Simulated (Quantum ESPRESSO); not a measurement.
# MgO (Periclase): potentials for phonons

Wanted: the same phonon run on MgO (Periclase) at several levels.

Method: DFT LDA, scalar-relativistic, plane waves, PseudoDojo norm-conserving pseudopotentials, in Quantum ESPRESSO 7.5.

The experiments to compare with:

For MgO, rocksalt (polycrystalline end member, 300 K), “Disentangling orbital and spin exchange interactions for Co2+ on a rocksalt lattice” (2018, arxiv:1807.05012) gives, by powder X-ray diffraction: lattice constant a (cubic cell parameter) 4.2118 ± 0.0001 Å [room-temperature value].

“Infrared Optical Properties of Ferropericlase (Mg1-xFexO): Experiment and Theory” (2007, arxiv:0704.2267) reports for MgO, rocksalt, by infrared reflectance, oscillator fit (wedged single crystal slab, 295 K): ε∞ (high-frequency dielectric constant) 2.95 ± 0.1; infrared mode (TO phonon at Gamma (T1u)) 396.5 cm⁻¹.

Most raw output is cut from this account.

The database entry behind the starting cell differs from later determinations by our own check (about 0.1 % long), so it need not match the best structure at ambient conditions.

## 1. Set-up

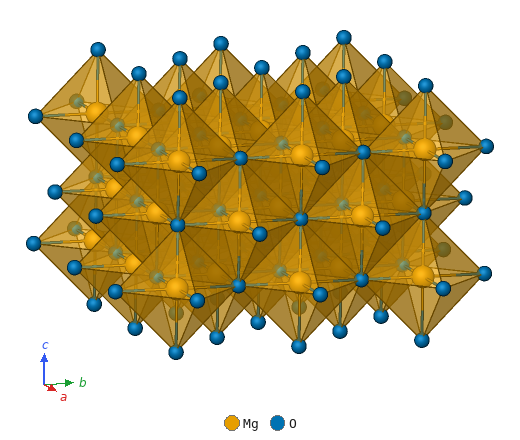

Start, viewed slightly off an axis; magnesium orange, oxygen blue. 2×2×1 cells are drawn. This picture shows the conventional cell, with its axes. Some periodic images of atoms are drawn too.

As a file:

```
Mg O
1.0
    -2.10850    0.00000    2.10850
     0.00000    2.10850    2.10850
    -2.10850    2.10850    0.00000
Mg O
1 1
Direct
  0.00000 0.00000 0.00000
  0.50000 0.50000 0.50000
```

## 2. A first look

Before anything dear is run, a loose run with smearing shows whether this is a metal and how far the cell is from rest.

File probe.in:

```
&control
   calculation = 'scf'
   prefix = 'x'
   outdir = './tmp'
   pseudo_dir = './pseudo'
   tprnfor = .true.
   tstress = .true.
   verbosity = 'high'
/
&system
   ibrav = 2
   celldm(1) = 7.96897507
   nat = 2
   ntyp = 2
   ecutwfc = 84.0
   occupations = 'smearing'
   smearing = 'gaussian'
   degauss = 0.01
/
&electrons
   conv_thr = 1.0d-07
   mixing_beta = 0.7
   electron_maxstep = 100
/
ATOMIC_SPECIES
 Mg     24.3050  Mg.upf
 O      15.9990  O.upf
ATOMIC_POSITIONS crystal
 Mg     0.000000000   0.000000000   0.000000000
 O      0.500000000   0.500000000   0.500000000
K_POINTS automatic
 8 8 8 0 0 0
```

Command:

```
> OMP_NUM_THREADS=1 mpirun -n 4 pw.x -nk 4 -in probe.in > probe.out
```

Wall time 3 s (4 MPI ranks of Arm Neoverse V1, shared host).

Numbers from this step:

| Quantity | Value |
| --- | --- |
| volume per atom | 9.374 Å³ |
| pressure | -6.528 GPa |
| gap on the k-mesh | 4.655 eV |

A gap of 4.7 eV opens on this mesh, so the crystal is taken as an insulator; the start stands at -6.5 GPa.

## 3. Relaxation

Frequencies change by per cents with a per cent of volume, so the structure is first brought to rest at this level of theory.

File relax.in:

```
&control
   calculation = 'vc-relax'
   prefix = 'x'
   outdir = './tmp'
   pseudo_dir = './pseudo'
   tprnfor = .true.
   tstress = .true.
   forc_conv_thr = 2.0d-05
   etot_conv_thr = 1.0d-07
   nstep = 40
/
&system
   ibrav = 2
   celldm(1) = 7.96897507
   nat = 2
   ntyp = 2
   ecutwfc = 84.0
   occupations = 'fixed'
   nbnd = 10
/
&electrons
   conv_thr = 1.0d-11
   mixing_beta = 0.7
   electron_maxstep = 100
/
&ions
/
&cell
   press_conv_thr = 0.2
/
ATOMIC_SPECIES
 Mg     24.3050  Mg.upf
 O      15.9990  O.upf
ATOMIC_POSITIONS crystal
 Mg     0.000000000   0.000000000   0.000000000
 O      0.500000000   0.500000000   0.500000000
K_POINTS automatic
 10 10 10 0 0 0
```

Command:

```
> OMP_NUM_THREADS=1 mpirun -n 4 pw.x -nk 4 -in relax.in > relax.out
```

Wall time 19 s (4 MPI ranks).

Relaxation path:

| step | energy less that of the first step (eV) | largest force (eV/Å) | pressure (GPa) | volume (Å³) |
| --- | --- | --- | --- | --- |
| 1 | 0.0000 | 0.0000 | -6.49 | 18.75 |
| 2 | -0.0151 | 0.0000 | -1.26 | 18.13 |
| 3 | -0.0157 | 0.0000 | 0.08 | 17.99 |
| 4 | -0.0157 | 0.0000 | 0.00 | 18.00 |
| 5 | -0.0157 | 0.0000 | 0.00 | 18.00 |
| 6 | -0.0155 | 0.0000 | -0.05 | 18.00 |

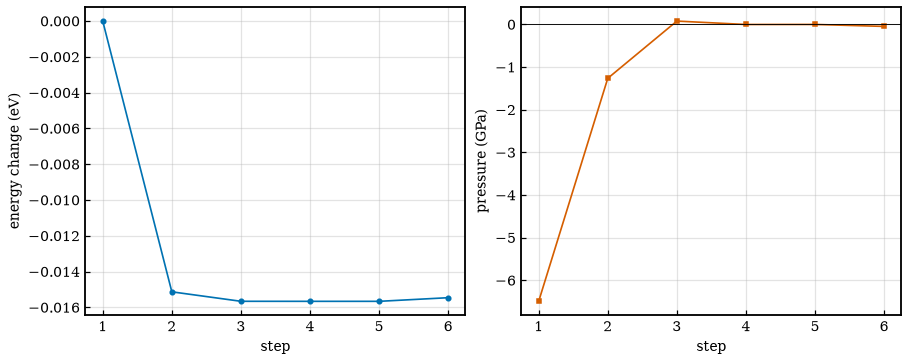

Energy and pressure along the relaxation.

| conventional cell, symmetrised | before | after | change |
| --- | --- | --- | --- |
| a (Å) | 4.217 | 4.160 | -1.3 % |
| b (Å) | 4.217 | 4.160 | -1.3 % |
| c (Å) | 4.217 | 4.160 | -1.3 % |
| volume (Å³/atom) | 9.37 | 9.00 | -4.0 % |

The relaxed structure:

```
CELL_PARAMETERS angstrom
-2.08009 0.00000 2.08009
0.00000 2.08009 2.08009
-2.08009 2.08009 0.00000
ATOMIC_POSITIONS crystal
Mg 0.00000 0.00000 0.00000
O 0.50000 0.50000 0.50000
```

The last row of the table of steps is pw.x's closing run on a basis chosen anew for the final cell, so its energy can jump.

Numbers from this step:

* volume per atom: 9.000 Å³
* pressure: -0.04600 GPa
* gap on the k-mesh: 5.063 eV

The volume changes by -4.0 % from the cell with which this run began.

## 4. Ground state

Perturbation theory inherits every error of the wavefunctions, so the threshold is set near the limit of the arithmetic. With a gap, occupations are fixed, which also allows the response to an electric field.

File scf.in:

```
&control
   calculation = 'scf'
   prefix = 'x'
   outdir = './tmp'
   pseudo_dir = './pseudo'
   tprnfor = .true.
   tstress = .true.
/
&system
   ibrav = 2
   celldm(1) = 7.86160508
   nat = 2
   ntyp = 2
   ecutwfc = 84.0
   occupations = 'fixed'
   nbnd = 10
/
&electrons
   conv_thr = 1.0d-12
   mixing_beta = 0.7
   electron_maxstep = 100
/
ATOMIC_SPECIES
 Mg     24.3050  Mg.upf
 O      15.9990  O.upf
ATOMIC_POSITIONS crystal
 Mg     0.000000000   0.000000000   0.000000000
 O      0.500000000   0.500000000   0.500000000
K_POINTS automatic
 12 12 12 0 0 0
```

Command:

```
> OMP_NUM_THREADS=1 mpirun -n 4 pw.x -nk 4 -in scf.in > scf.out
```

Wall time 7.3 s (4 MPI ranks); 29 s of CPU time.

The cell stands at -0.046 GPa, close enough for phonons.

## 5. Zone-centre response

At q = 0 one unit cell holds all displacements; symmetry groups them into irreducible representations that are solved one by one. The response to a field gives ε∞ and the Born charges, which polar modes need.

File ph.in:

```
phonons
&inputph
   prefix = 'x'
   outdir = './tmp'
   fildyn = 'g.dyn'
   tr2_ph = 1.0d-18
   epsil = .true.
/
0.000000000000 0.000000000000 0.000000000000
```

Command:

```
> OMP_NUM_THREADS=1 mpirun -n 4 ph.x -nk 4 -in ph.in > ph.out
```

Wall time 2.1 min (4 MPI ranks); 8.2 min of CPU time.

Read from the output:

* miss of the charge sum rule: 2.70e-4 e
* largest acoustic frequency at the zone centre before the sum rule: 2.81 cm⁻¹
* highest optical zone-centre mode (no LO-TO term): 409.3 cm⁻¹
* lowest optical zone-centre mode: 409.3 cm⁻¹
* mean high-frequency dielectric constant: 3.171
* largest Born charge in size (third of the trace): 1.972 e

Born charge (rows field, columns displacement), before the sum rule (e), principal values of the symmetric part by kind of site:

| atom | atoms with these values | low | middle | high | mean |
| --- | --- | --- | --- | --- | --- |
| Mg1 | 1 | 1.97 | 1.97 | 1.97 | 1.97 |
| O2 | 1 | -1.97 | -1.97 | -1.97 | -1.97 |

In full for O2:

```
-1.97  0.00  0.00
 0.00 -1.97  0.00
 0.00  0.00 -1.97
```

High-frequency dielectric tensor:

```
3.17 0.00 0.00
0.00 3.17 0.00
0.00 0.00 3.17
```

The acoustic modes at Γ come out as far as 2.8 cm⁻¹ from zero, where they should vanish, a small numerical error; the Born charges miss their sum rule by 2.7e-4 e, which is good.

## 6. Modes with the sum rule

A rigid shift of the crystal must cost nothing, but grids and finite bases break this; the acoustic sum rule is imposed before the matrix is diagonalised again. With Born charges the intensities follow, and the static dielectric tensor.

File dynmat.in:

```
&input
   fildyn = 'g.dyn'
   asr = 'simple'
   fileig = 'dynmat.eig'
   lperm = .true.
/
```

Command:

```
> dynmat.x -in dynmat.in > dynmat.out
```

Run time: 0.46 s. Hardware: 1 thread.

Numbers from this step:

| Quantity | Value |
| --- | --- |
| mean static dielectric constant | 9.748 |

Unit eigenvectors of the mass-weighted matrix after the sum rule; no LO-TO term. The modes at Γ (shares of kinetic energy by element, %):

| mode | frequency (cm⁻¹) | symmetry | Mg % | O % |
| --- | --- | --- | --- | --- |
| 1 | 0.0 | acoustic | 60 | 40 |
| 2 | 0.0 | acoustic | 60 | 40 |
| 3 | 0.0 | acoustic | 60 | 40 |
| 4 | 409.3 | T1u | 40 | 60 |
| 5 | 409.3 | T1u | 40 | 60 |
| 6 | 409.3 | T1u | 40 | 60 |

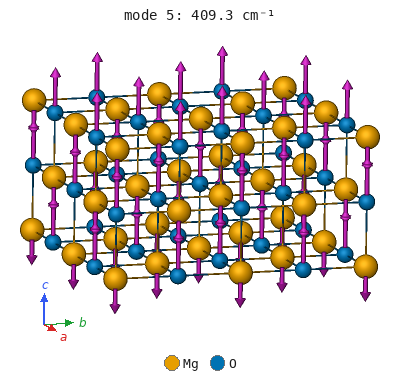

Displacement patterns of mode 5 at Γ; arrows are exaggerated. 2×2×1 conventional cells are drawn. Some periodic images of atoms are drawn too.

Degenerate modes summed, no LO-TO term. Lines of the infrared spectrum (strongest = 100):

| position (cm⁻¹) | lines merged | label | IR intensity, relative |
| --- | --- | --- | --- |
| 409 | 3 | T1u | 100 |

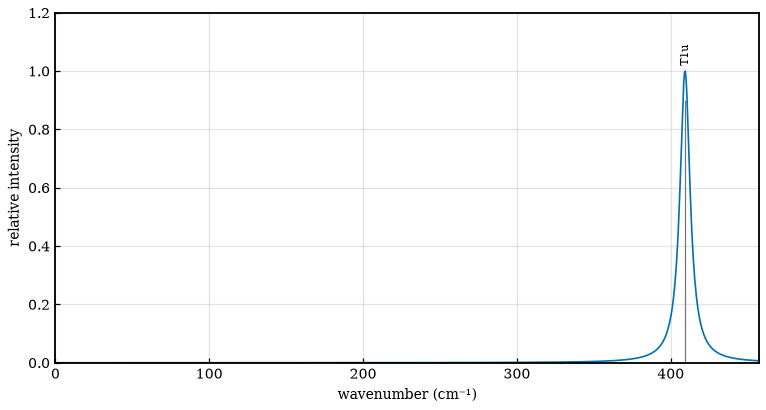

The infrared spectrum, broadened with Lorentzians of width 8 cm⁻¹; bars mark the lines.

Static dielectric tensor (ions relaxed, fixed cell):

```
9.75 0.00 0.00
0.00 9.75 0.00
0.00 0.00 9.75
```

The rule moves no optical mode by more than 0.1 cm⁻¹.

## 7. Modes along a direction of q (1 0 0)

A longitudinal polar mode sets up a macroscopic field that stiffens it; the term hangs on the direction from which q goes to zero.

File dynmat.in:

```
&input
   fildyn = 'g.dyn'
   asr = 'simple'
   fileig = 'dynmat.eig'
   q(1) = 1.0
   q(2) = 0.0
   q(3) = 0.0
/
```

Command:

```
> dynmat.x -in dynmat.in > dynmat.out
```

Run time: 0.46 s. Hardware: 1 thread.

Numbers from this step:

* highest mode moved by the LO-TO term: 717.5 cm⁻¹

Zone-centre frequencies as printed; negative means imaginary. Modes:

| mode | frequency (cm⁻¹) |
| --- | --- |
| 1 | 0 |
| 2 | 0 |
| 3 | 0 |
| 4 | 409.3 |
| 5 | 409.3 |
| 6 | 717.5 |

The field moves one mode, from 409 to 718 cm⁻¹; the others stay.

## 8. Relaxation, LDA, JTH PAW

Each level has its own equilibrium cell, and frequencies belong to that cell.

The potential files change with the level, under the same file names as before.

This step: DFT LDA, scalar-relativistic, plane waves, JTH PAW pseudopotentials (Quantum ESPRESSO 7.5).

Edit relax.in of step 3 so:

```diff
@@ -13,6 +13,7 @@
    ibrav = 2
-   celldm(1) = 7.96897507
+   celldm(1) = 7.86160508
    nat = 2
    ntyp = 2
-   ecutwfc = 84.0
+   ecutwfc = 50.0
+   ecutrho = 250.0
    occupations = 'fixed'
```

Command:

```
> OMP_NUM_THREADS=1 mpirun -n 4 pw.x -nk 4 -in relax.in > relax.out
```

Wall time 6.4 s (4 MPI ranks); 25 s of CPU time.

Little changed from the start: no atom moved by 0.005 Å and no cell edge by 0.1 %.

Read from the output:

| Quantity | Value |
| --- | --- |
| volume per atom | 9.025 Å³ |
| pressure | -0.001 GPa |
| gap on the k-mesh | 5.002 eV |

The volume changes by +0.3 % from the cell with which this run began.

## 9. Self-consistent run for the response, LDA, JTH PAW

Edit scf.in of step 4 so:

```diff
@@ -10,6 +10,7 @@
    ibrav = 2
-   celldm(1) = 7.86160508
+   celldm(1) = 7.86885873
    nat = 2
    ntyp = 2
-   ecutwfc = 84.0
+   ecutwfc = 50.0
+   ecutrho = 250.0
    occupations = 'fixed'
```

Command:

```
> OMP_NUM_THREADS=1 mpirun -n 4 pw.x -nk 4 -in scf.in > scf.out
```

It took 2.8 s on 4 MPI ranks.

## 10. Zone-centre response, LDA, JTH PAW

It starts from a fresh copy of the ground state of step 9.

ph.in is that of step 5.

Command:

```
> OMP_NUM_THREADS=1 mpirun -n 4 ph.x -nk 4 -in ph.in > ph.out
```

It took 42 s on 4 MPI ranks; 2.8 min of CPU time.

Read from the output:

- miss of the charge sum rule: 0.004330 e
- largest acoustic frequency at the zone centre before the sum rule: -0.56 cm⁻¹
- highest optical zone-centre mode (no LO-TO term): 413.1 cm⁻¹
- lowest optical zone-centre mode: 413.1 cm⁻¹
- mean high-frequency dielectric constant: 3.151
- largest Born charge in size (third of the trace): 1.956 e

Born charge (rows field, columns displacement), before the sum rule (e), principal values of the symmetric part by kind of site:

| atom | atoms with these values | low | middle | high | mean |
| --- | --- | --- | --- | --- | --- |
| Mg1 | 1 | 1.95 | 1.95 | 1.95 | 1.95 |
| O2 | 1 | -1.96 | -1.96 | -1.96 | -1.96 |

In full for Mg1:

```
1.95 0.00 0.00
0.00 1.95 0.00
0.00 0.00 1.95
```

The acoustic modes at Γ come out as far as 0.6 cm⁻¹ from zero, where they should vanish, a small numerical error; the Born charges miss their sum rule by 0.0043 e, which is good.

## 11. Modes with the sum rule, LDA, JTH PAW

File dynmat.in:

```
&input
   fildyn = 'g.dyn'
   asr = 'simple'
   fileig = 'dynmat.eig'
   lperm = .true.
/
```

Command:

```
> dynmat.x -in dynmat.in > dynmat.out
```

It took 0.45 s on 1 thread.

This step gave:

```yaml
mean_static_dielectric_constant: 9.473
```

Unit eigenvectors of the mass-weighted matrix after the sum rule; no LO-TO term. Modes at Γ, with each element's share of the kinetic energy:

| mode | frequency (cm⁻¹) | symmetry | Mg % | O % |
| --- | --- | --- | --- | --- |
| 1 | 0.0 | acoustic | 60 | 40 |
| 2 | 0.0 | acoustic | 60 | 40 |
| 3 | 0.0 | acoustic | 60 | 40 |
| 4 | 413.1 | T1u | 40 | 60 |
| 5 | 413.1 | T1u | 40 | 60 |
| 6 | 413.1 | T1u | 40 | 60 |

With LDA and JTH PAW the highest optical mode lies at 413 cm⁻¹, +0.9 % from the first level, in a cell 0.3 % larger.

## 12. The ladder

Simple sum rule. Levels:

| functional | potentials | ecutwfc (Ry) | k mesh | volume (Å³/atom) | pressure (GPa) | gap (eV) | optical mode 1 (cm⁻¹) | optical mode 2 (cm⁻¹) | optical mode 3 (cm⁻¹) | mean ε∞ | CPU time (s) |
| --- | --- | --- | --- | --- | --- | --- | --- | --- | --- | --- | --- |
| LDA | PseudoDojo norm-conserving | 84 | 12x12x12 | 9 | -0.05 | 5.063 | 409.3 | 409.3 | 409.3 | 3.171 | 523 |
| LDA | JTH PAW | 50 | 12x12x12 | 9.025 | 0 | 5.002 | 413.1 | 413.1 | 413.1 | 3.151 | 178.1 |

## 13. Results

| Property | Result |
| --- | --- |
| space group after relaxation | Fm-3m |
| volume per atom | 9.00 Å³ |
| gap on the k-mesh | 5.06 eV |
| highest optical zone-centre mode (no LO-TO term) | 409.3 cm⁻¹ |
| highest mode moved by the LO-TO term | 717.5 cm⁻¹ |
| mean high-frequency dielectric constant | 3.17 |
| largest Born charge in size (third of the trace) | 1.97 e |
| mean static dielectric constant | 9.75 |
| imaginary optical modes at the zone centre, first level (no q mesh in this session) | none |
| highest listed optical mode, LDA with PseudoDojo NC | 409.3 cm⁻¹ |
| highest listed optical mode, LDA with JTH PAW | 413.1 cm⁻¹ |

What this shows: Counted from their means, the levels span 0.3 % in volume and 0.9 % in the highest listed mode, with one functional throughout. Left out of this account: PBE+D3(BJ) with GBRV ultrasoft, since it is gradient-corrected and no frozen-mode check or second program bears its response out; PBE with PseudoDojo NC, since it is gradient-corrected and no frozen-mode check or second program bears its response out; PBEsol with PseudoDojo NC, since it is gradient-corrected and no frozen-mode check or second program bears its response out; Wu-Cohen GGA with GBRV ultrasoft, since it is gradient-corrected and no frozen-mode check or second program bears its response out; vdW-DF-cx with GBRV ultrasoft, since it is gradient-corrected and no frozen-mode check or second program bears its response out. What is said of the levels holds for those shown. At the LDA level the optical modes of MgO (Periclase) at the zone centre (no LO-TO term) lie at 409 cm⁻¹. Along the directions run, the highest mode that the macroscopic field moves lies at 718 cm⁻¹. Lattice motion raises the mean dielectric constant from 3.171 to 9.748. The Born charge of O is -1.972 e against a formal charge of -2, close to the ionic value. The Lyddane-Sachs-Teller relation holds: (ωLO/ωTO)² is 3.07 and ε₀/ε∞ is 3.07. These are harmonic frequencies at zero temperature: anharmonic shifts and linewidths and thermal expansion are left out.

Calculation against experiment:

| quantity | measured | LDA PseudoDojo norm-conserving, Quantum ESPRESSO | LDA JTH, Quantum ESPRESSO |
| --- | --- | --- | --- |
| lattice constant a (Å) | 4.2118 | 4.160 (-1.2 %) | 4.164 (-1.1 %) |
| ε∞ (mean of the tensor) | 2.95 | 3.17 (+7.5 %) | 3.15 (+6.8 %) |
| infrared mode, TO phonon at Gamma (T1u) (cm⁻¹) | 396.5 | 409 (+3.2 %) | 413 (+4.2 %) |

Measured values from arxiv:1807.05012 (2018) and arxiv:0704.2267 (2007).

Verdict: The lattice constant a is off by -1.2 % at LDA PseudoDojo norm-conserving, Quantum ESPRESSO: fair agreement. The ε∞ is off by +7.5 % at LDA PseudoDojo norm-conserving, Quantum ESPRESSO: fair agreement. The infrared mode is off by +3.2 % at LDA PseudoDojo norm-conserving, Quantum ESPRESSO: fair agreement. The grades are ours: good and fair within 0.7 and 1.5 % for the lattice constant a, 7 and 18 % for the ε∞ and 3 and 7 % for the infrared mode. For lattice constants and infrared mode the calculation has a static lattice, without zero-point motion or thermal expansion (measured at up to 300 K).

[Host names and launcher messages were left out of these logs when they were recorded.]

[Logs are printed without paths, hosts, clocks, repeated set-up lines and the standing remarks that a program may print on its own settings, such as how far it seeks lower states.]

[Hosts, paths, dates, database ids (printed as entryN), source tags and the programs' standing remarks are cut or masked in the printed files.]
